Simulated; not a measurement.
# The band structure of ZnO

ZnO in the hexagonal space group P6₃/mmc, with a = 3.240 Å and c = 6.261 Å. The plot shows bands calculated with the r²SCAN functional (a plane-wave cutoff of 600 eV and 9 × 9 × 4 k-points). Dots are the computed points. Zero is the top of the valence band.

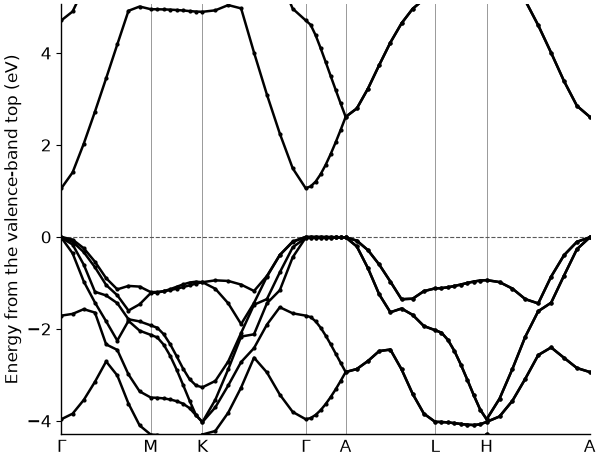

Both band edges lie at Γ on this path. The smallest gap on the path, 1.06 eV, is a vertical one to within 0.01 eV. ZnO normally takes another structure (P6₃mc).

Run time: 3.9 s on 8 threads of Arm Neoverse V2, shared host (SCF, dense-mesh levels and bands, from a saved state, r2SCAN, ZnO, 4 atoms, k-mesh 9×9×4, cutoff 600 eV, dense mesh 18×18×8). The earlier runs whose files it reads are not counted.
